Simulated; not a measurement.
# Which axis? Three views of K₂BeF₄

K₂BeF₄, orthorhombic, space group Pnma (No. 62), with a = 7.266 Å, b = 5.646 Å and c = 9.861 Å. The picture shows the structure after relaxing cell and atoms with PBEsol.

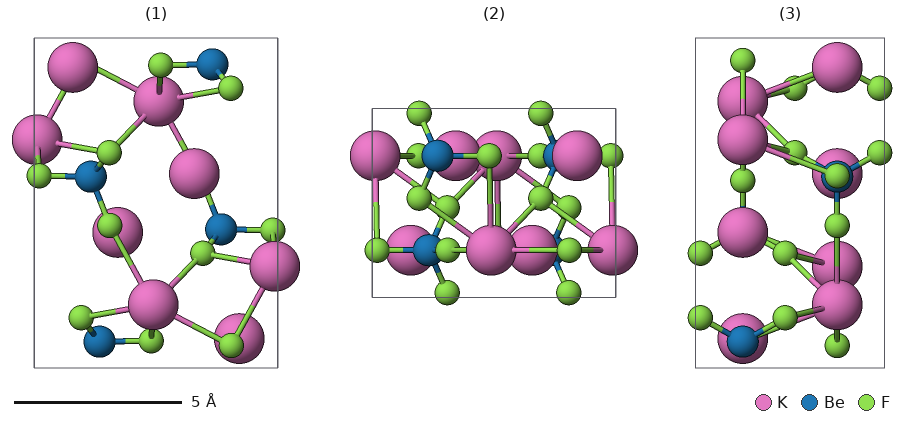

**Panel (1) looks down which axis?** Down b: its outline is spanned by a and c (7.27 by 9.86 Å), which the scale bar confirms.

**Panel (2) looks down which axis?** Down c: its outline is spanned by a and b (7.27 by 5.65 Å), which the scale bar confirms.

**Panel (3) looks down which axis?** Down a: its outline is spanned by b and c (5.65 by 9.86 Å), which the scale bar confirms.

The structure is taken as given: this run doesn't tell whether it is the form that the compound takes at room conditions.

Measured cost: 70 s on 4 threads of Intel Xeon Platinum 8488C (Sapphire Rapids), shared host (cell relaxation, PBEsol, K2BeF4, 28 atoms, k-mesh 4×5×3, cutoff 420 eV).
